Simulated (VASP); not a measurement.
# Which axis? Three views of Er

Erbium (Er), hexagonal, space group P6₃/mmc (No. 194), a = 3.583 Å and c = 5.554 Å. The picture shows the structure after relaxing cell and atoms with PBE in VASP.

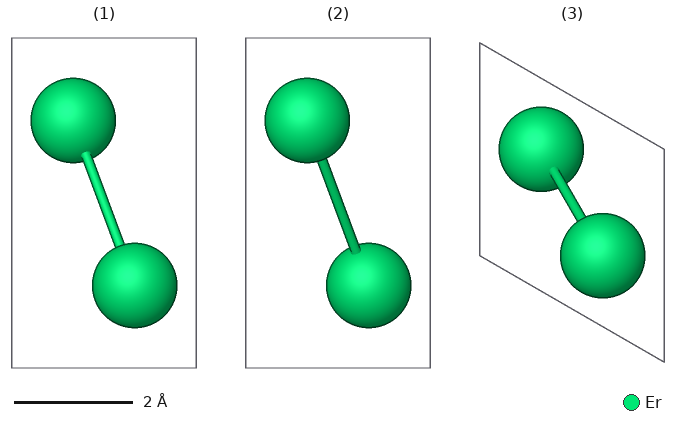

## Read from the plot

1. Which panel looks down c?

## Answers

1. Panel (3). Down c the outline of a hexagonal cell is a rhombus with angles of 60° and 120°, 3.58 Å on a side. The other two show rectangles of 3.10 by 5.55 Å, since a and b make an angle of 120° and so one of them is seen foreshortened.

Cost of the run (VASP, cell relaxation, PBE, spin-polarised, Er, 2 atoms, k-mesh 16×16×10, cutoff 520 eV): 5 min of wall time on 4 MPI ranks of Intel Xeon Platinum 8259CL at 2.50GHz (Skylake/Cascade Lake), shared host.
